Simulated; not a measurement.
Geometry relaxation, with input and output: CH6GeO

The run: geometry relaxation of CH6GeO, SMILES C=O.[GeH4]. Method and program: RKS PBE-D4/def2-SVP.

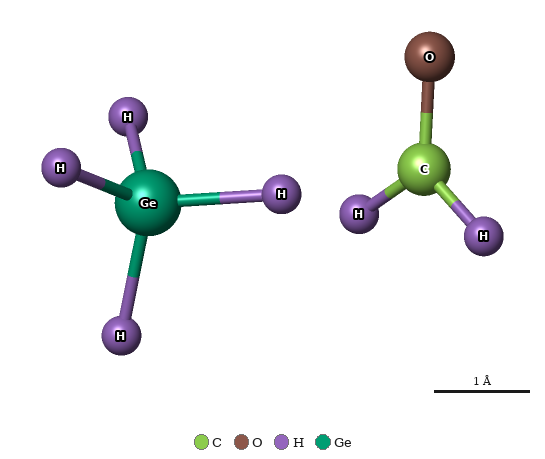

Fig. 1: The input geometry (ball-and-stick view, seen at a tilt). Sticks mark near contacts.

## Input file
```yaml
crystal:
  periodic: [false, false, false]
  atoms:
    - {symbol: C, position_ang: [-0.061100, -0.043000, -2.025200]}
    - {symbol: O, position_ang: [-0.372600, 1.104600, -2.114200]}
    - {symbol: H, position_ang: [0.982500, -0.389000, -2.139600]}
    - {symbol: H, position_ang: [-0.793600, -0.847200, -1.830900]}
    - {symbol: Ge, position_ang: [0.045700, 0.041100, 1.620200]}
    - {symbol: H, position_ang: [1.140100, 0.496200, 0.729900]}
    - {symbol: H, position_ang: [0.124800, -1.435900, 1.763300]}
    - {symbol: H, position_ang: [-1.265500, 0.408200, 1.041100]}
    - {symbol: H, position_ang: [0.199700, 0.665100, 2.955500]}
basis:
  gaussian: {orbitals: def2-SVP}
hamiltonian: {xc: pbe, dispersion: d4}
relax: {f_tol: 0.03, max_steps: 250}
```

Run on 4 threads of Intel Xeon, 54 GiB of memory available, shared host.

Command:
```bash
dft run in.yaml --threads 4 --pin off --events-out ev --progress --plain --max-ram 9574MiB
```

## Output
```
Functional definition: PBE
  name "PBE"
  cite "Perdew, Burke & Ernzerhof, Phys. Rev. Lett. 77, 3865 (1996) doi:10.1103/PhysRevLett.77.3865"
  parent pbe
  parameter kappa = 0.804
  parameter beta = 0.06672455060314922
  exchange = pbe_x(kappa = kappa, mu = beta*pi^2/3)
  correlation = pbe_c(beta = beta)
1000 factors; their error is unknown
mean field evaluation 1: about -59672.8370 eV, gradient 4.3e1 eV
mean field evaluation 2: about -59664.6160 eV, gradient 7.9e1 eV
mean field evaluation 4: about -59676.4764 eV, gradient 3.1e0 eV
mean field evaluation 8: about -59676.4499 eV, gradient 1.2e-1 eV
mean field -59676.44995287 eV, -2193.0690856175 hartree, gradient 5.0e-5 eV, S^2 0.000000; 0 other end points of the search recorded, 0 dependent functions left out
the calculation of the forces begins
reference -59676.44998670 eV, -2193.0690868604 hartree; 26, 26 occupied and 64, 64 virtual orbitals, 1000 factors
relax step   1: F+E_penalty+E_count = -59676.55826505 eV  Δ(F+E_penalty+E_count) = +0.000e0 eV  max|allowed force component| = 1.556e0 eV/Å  Δτ_max = 0.0000 Å  (25 SCF iters, accepted)
these checks for a lower state are left out or cut short: starts, cluster_reference, orbital_swaps, neighbouring_geometries, increment
1000 factors; their error is unknown
mean field evaluation 16: about -59675.7977 eV, gradient 1.3e1 eV
mean field -59676.30561657 eV, -2193.0637813563 hartree, gradient 2.4e-5 eV, S^2 0.000000; 0 other end points of the search recorded, 0 dependent functions left out
the calculation of the forces begins
reference -59676.30565072 eV, -2193.0637826111 hartree; 26, 26 occupied and 64, 64 virtual orbitals, 1000 factors
relax step   2: F+E_penalty+E_count = -59676.41044336 eV  Δ(F+E_penalty+E_count) = +1.478e-1 eV  max|allowed force component| = 3.204e0 eV/Å  Δτ_max = 0.1903 Å  (33 SCF iters, rejected (line search))
these checks for a lower state are left out or cut short: starts, cluster_reference, orbital_swaps, neighbouring_geometries, increment
1000 factors; their error is unknown
mean field -59676.56650602 eV, -2193.0733688665 hartree, gradient 2.6e-5 eV, S^2 0.000000; 0 other end points of the search recorded, 0 dependent functions left out
the calculation of the forces begins
reference -59676.56654011 eV, -2193.0733701194 hartree; 26, 26 occupied and 64, 64 virtual orbitals, 1000 factors
relax step   3: F+E_penalty+E_count = -59676.67299630 eV  Δ(F+E_penalty+E_count) = -1.147e-1 eV  max|allowed force component| = 1.505e0 eV/Å  Δτ_max = 0.0927 Å  (27 SCF iters, accepted)
these checks for a lower state are left out or cut short: starts, cluster_reference, orbital_swaps, neighbouring_geometries, increment
1000 factors; their error is unknown
mean field evaluation 32: about -59676.6858 eV, gradient 2.0e-2 eV
mean field -59676.63620019 eV, -2193.0759300801 hartree, gradient 2.0e-5 eV, S^2 0.000000; 0 other end points of the search recorded, 0 dependent functions left out
the calculation of the forces begins
reference -59676.63623442 eV, -2193.0759313381 hartree; 26, 26 occupied and 64, 64 virtual orbitals, 1000 factors
relax step   4: F+E_penalty+E_count = -59676.74102891 eV  Δ(F+E_penalty+E_count) = -6.803e-2 eV  max|allowed force component| = 5.288e-1 eV/Å  Δτ_max = 0.1000 Å  (27 SCF iters, accepted)
these checks for a lower state are left out or cut short: starts, cluster_reference, orbital_swaps, neighbouring_geometries, increment
1000 factors; their error is unknown
mean field -59676.64774704 eV, -2193.0763544190 hartree, gradient 2.1e-5 eV, S^2 0.000000; 0 other end points of the search recorded, 0 dependent functions left out
the calculation of the forces begins
reference -59676.64778132 eV, -2193.0763556788 hartree; 26, 26 occupied and 64, 64 virtual orbitals, 1000 factors
relax step   5: F+E_penalty+E_count = -59676.75217443 eV  Δ(F+E_penalty+E_count) = -1.115e-2 eV  max|allowed force component| = 1.948e-2 eV/Å  Δτ_max = 0.0607 Å  (27 SCF iters, accepted)
```

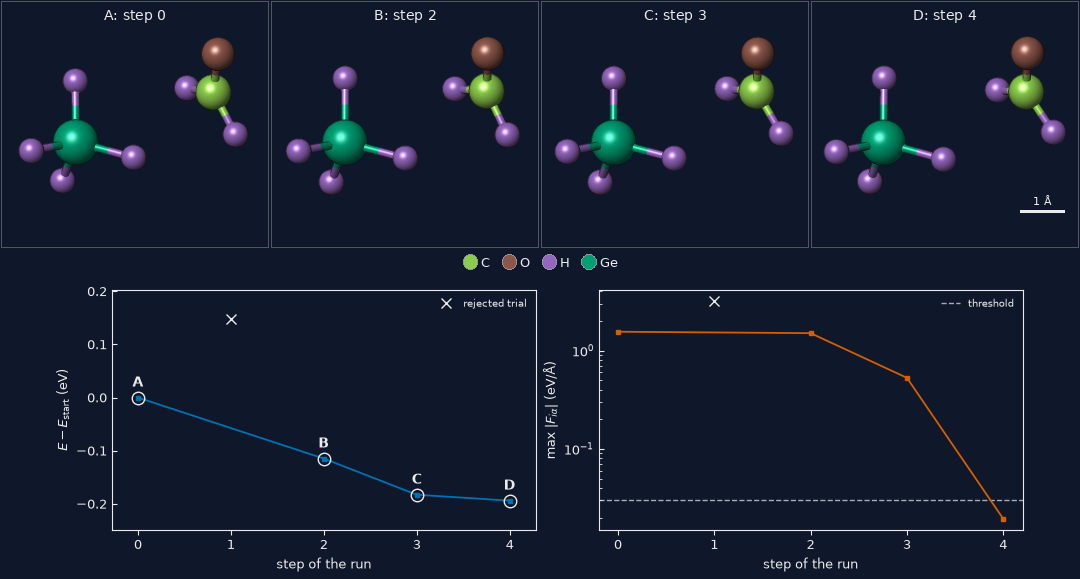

Fig. 2: Frames of the relaxation (ball-and-stick view, seen at a tilt) above the curves, on which the letters mark them (the first geometry is step 0 here and step 1 in the log).

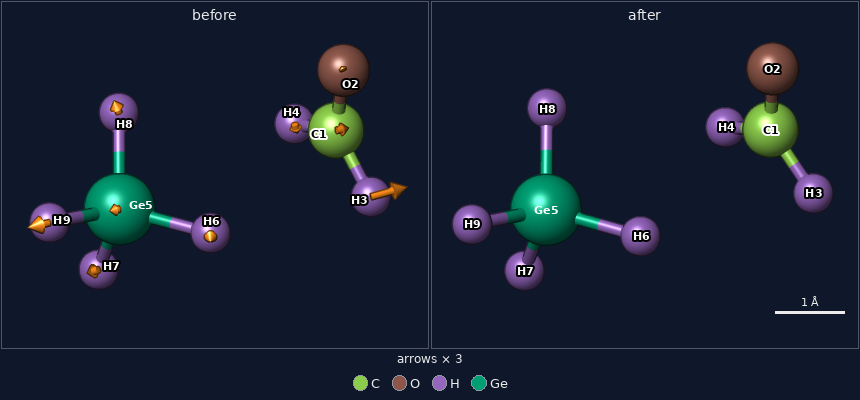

Fig. 3: Before (left) and after (right) the relaxation, at one scale (ball-and-stick view, seen at a tilt). The orange arrows give the displacements, magnified 3 times. Over 4 geometry steps the energy falls by 0.194 eV. The largest force component goes from 1.6 to 0.019 eV/Å. The line search rejected the trial step at point 1 (counted from 0) and went back. H3 moves most after the best rigid fit: 0.20 Å. By element the largest moves are H 0.20 Å, C 0.07 Å, Ge 0.06 Å, O 0.03 Å. Distances before and after: Ge5–H6 1.482 → 1.549 Å, Ge5–H7 1.486 → 1.550 Å, C1–H3 1.105 → 1.131 Å, C1–O2 1.192 → 1.208 Å. (Atoms are counted from 1 in the order of the input.)

```
1000 factors; their error is unknown
mean field -59676.64774704 eV, -2193.0763544190 hartree, gradient 2.0e-5 eV, S^2 0.000000; 1 other end points of the search recorded, 0 dependent functions left out
the calculation of the forces begins
reference -59676.64778132 eV, -2193.0763556788 hartree; 26, 26 occupied and 64, 64 virtual orbitals, 1000 factors
Total energy: -59676.75220872 eV, -2193.0801933148 hartree
Atom 0 at    -0.055442    -0.053407    -2.097643 Å, force     0.000892    -0.003463    -0.015008 eV/Å
Atom 1 at    -0.400018     1.104563    -2.114501 Å, force    -0.019181    -0.000812     0.005866 eV/Å
Atom 2 at     1.000868    -0.380380    -2.336274 Å, force     0.019482    -0.006961    -0.009623 eV/Å
Atom 3 at    -0.762605    -0.899993    -1.840635 Å, force    -0.001214     0.009096     0.010373 eV/Å
Atom 4 at     0.041482     0.048787     1.677980 Å, force    -0.009011     0.008422     0.000571 eV/Å
Atom 5 at     1.200001     0.521351     0.765052 Å, force    -0.007914    -0.008742     0.013260 eV/Å
Atom 6 at     0.091666    -1.494900     1.806768 Å, force    -0.001311     0.002533    -0.008539 eV/Å
Atom 7 at    -1.311945     0.471340     1.058642 Å, force     0.012269    -0.002005    -0.004375 eV/Å
Atom 8 at     0.195992     0.682739     3.080711 Å, force     0.005988     0.001932     0.007475 eV/Å
Dipole moment:     0.106397    -0.365909     0.007173 e Å
```

## Trajectory as extended XYZ (Å, eV, eV/Å), 5 frames, from step=1 to step=5
```
9
Properties=species:S:1:pos:R:3:forces:R:3 step=1 energy=-59676.55826
C    -0.0611   -0.0430   -2.0252    0.1998  -0.6337  -0.0385
O    -0.3726    1.1046   -2.1142   -0.4354   1.5560  -0.1088
H     0.9825   -0.3890   -2.1396    0.8029  -0.2797  -0.0734
H    -0.7936   -0.8472   -1.8309   -0.5695  -0.6440   0.1821
Ge    0.0457    0.0411    1.6202    0.0323  -0.0587   0.0654
H     1.1401    0.4962    0.7299    0.8981   0.3887  -0.7331
H     0.1248   -1.4359    1.7633    0.0557  -1.1841   0.1051
H    -1.2655    0.4082    1.0411   -1.1132   0.3273  -0.5075
H     0.1997    0.6651    2.9555    0.1294   0.5283   1.1088
9
Properties=species:S:1:pos:R:3:forces:R:3 step=2 energy=-59676.41044 accepted=F
C    -0.0831   -0.0589   -2.2136    0.1898   0.8360   3.2044
O    -0.3762    1.1241   -2.1095    0.0349  -0.7966  -1.0793
H     1.0078   -0.3842   -2.1384   -0.1676  -0.0623  -1.0396
H    -0.7921   -0.8538   -1.7831   -0.0585   0.0179  -1.0880
Ge    0.0459    0.0380    1.6509    0.0118  -0.0090  -0.0047
H     1.1752    0.5115    0.7312    0.2058   0.0856  -0.1603
H     0.1215   -1.4882    1.7898    0.0091  -0.2554   0.0285
H    -1.3038    0.4260    1.0437   -0.2499   0.0763  -0.1134
H     0.2049    0.6857    3.0290    0.0246   0.1074   0.2525
9
Properties=species:S:1:pos:R:3:forces:R:3 step=3 energy=-59676.67300
C    -0.0681   -0.0515   -2.1172   -0.0898   0.6854   1.5047
O    -0.3777    1.1263   -2.1011    0.1133  -0.6922  -0.5045
H     1.0109   -0.3903   -2.1782   -0.0898  -0.0474  -0.4903
H    -0.7973   -0.8623   -1.7824    0.0639   0.0506  -0.5327
Ge    0.0437    0.0385    1.6384    0.0020   0.0028  -0.0033
H     1.1833    0.5171    0.7105    0.0353   0.0100  -0.0125
H     0.1198   -1.5011    1.7781   -0.0009  -0.0307   0.0083
H    -1.3176    0.4304    1.0235   -0.0354   0.0141  -0.0127
H     0.2028    0.6930    3.0285    0.0015   0.0074   0.0431
9
Properties=species:S:1:pos:R:3:forces:R:3 step=4 energy=-59676.74103
C    -0.0588   -0.0497   -2.1105    0.0168   0.1654   0.5288
O    -0.3751    1.1191   -2.1085    0.0310  -0.2172  -0.1806
H     1.0083   -0.3958   -2.2780   -0.1033   0.0048  -0.1683
H    -0.7893   -0.8772   -1.8401    0.0538   0.0444  -0.1930
Ge    0.0404    0.0443    1.6709    0.0009   0.0091  -0.0087
H     1.1782    0.5202    0.7370    0.0222   0.0063   0.0061
H     0.1139   -1.4962    1.8089   -0.0020  -0.0205   0.0085
H    -1.3218    0.4390    1.0563   -0.0175   0.0100   0.0020
H     0.2042    0.6964    3.0641   -0.0019  -0.0024   0.0051
9
Properties=species:S:1:pos:R:3:forces:R:3 step=5 energy=-59676.75217
C    -0.0554   -0.0534   -2.0976    0.0009  -0.0035  -0.0150
O    -0.4000    1.1046   -2.1145   -0.0192  -0.0008   0.0059
H     1.0009   -0.3804   -2.3363    0.0195  -0.0070  -0.0096
H    -0.7626   -0.9000   -1.8406   -0.0012   0.0091   0.0104
Ge    0.0415    0.0488    1.6780   -0.0090   0.0084   0.0006
H     1.2000    0.5214    0.7651   -0.0079  -0.0087   0.0133
H     0.0917   -1.4949    1.8068   -0.0013   0.0025  -0.0085
H    -1.3119    0.4713    1.0586    0.0123  -0.0020  -0.0044
H     0.1960    0.6827    3.0807    0.0060   0.0019   0.0075
```

## Summary

```csv
quantity,value
outcome,converged
total energy,−59676.7522 eV
mean-field energy,−59676.6478 eV
dispersion energy,−0.1044 eV
SCF solution under orbital rotations,stable
largest force (length of the vector) at the end,0.023 eV/Å
dipole moment,1.83 D
wall time,6.5 s (CPU time 11 s)
peak memory,0.13 GiB
```
